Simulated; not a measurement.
# Al₂O₃: Seebeck coefficient of holes and electrons

Al₂O₃, orthorhombic, space group Cmcm (No. 63), with a = 2.663 Å, b = 8.873 Å and c = 6.930 Å. The bands were computed in the unnamed code with PBEsol on 12 × 12 × 6 k-points. Transport follows from them with one relaxation time τ for all states and with bands that stay as they are when carriers are added. The cell was relaxed with the same functional.

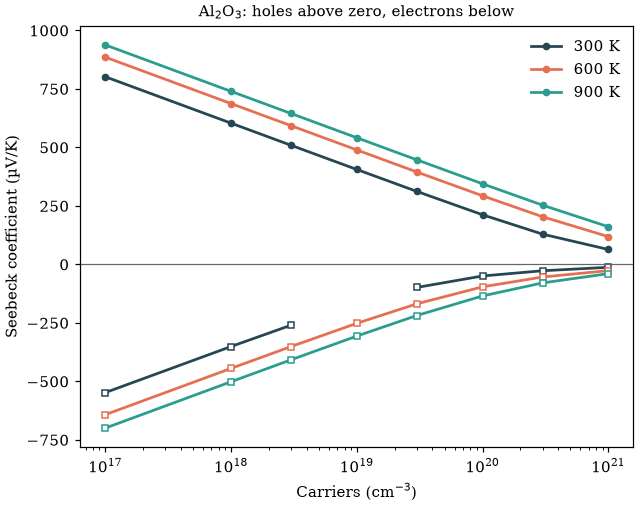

**Which carriers give the larger |S| at 300 K and 10²⁰ cm⁻³?** Holes: 212 µV/K against 49 µV/K.

**What is S of holes at 10¹⁹ cm⁻³ and 300 K?** About 406 µV/K.

**What does heating to 900 K do to it?** |S| rises to 542 µV/K.

**Why does |S| fall with doping?** More carriers bring the Fermi level closer to the band of the holes or into it, so that each carries less energy relative to the Fermi level.

A crystal with so wide a gap can hardly be doped like this; the curves show what its bands alone would give. Points that the mesh of k-points doesn't resolve are missing. Al₂O₃ normally takes another structure (R3̄c).

Measured cost of this study's runs, whether or not they are used above (unnamed code, PBEsol, Al2O3, 10 atoms, k-mesh 8×8×4, cutoff 600 eV), all on 4 threads of Arm Neoverse V1, shared host:

| run | dense mesh | runs | wall time |
| --- | --- | --- | --- |
| SCF | – | 1 | 5.2 s |
| cell relaxation | – | 2 | 8.9 to 34 s each |
| SCF, dense-mesh levels and bands, from a saved state | 12×12×6 | 1 | 14 s |
| SCF and states at listed k-points, from a saved state | – | 1 | 9.1 s |

Each time is that of one step. Some steps read the files of earlier runs, which need not all be listed here.
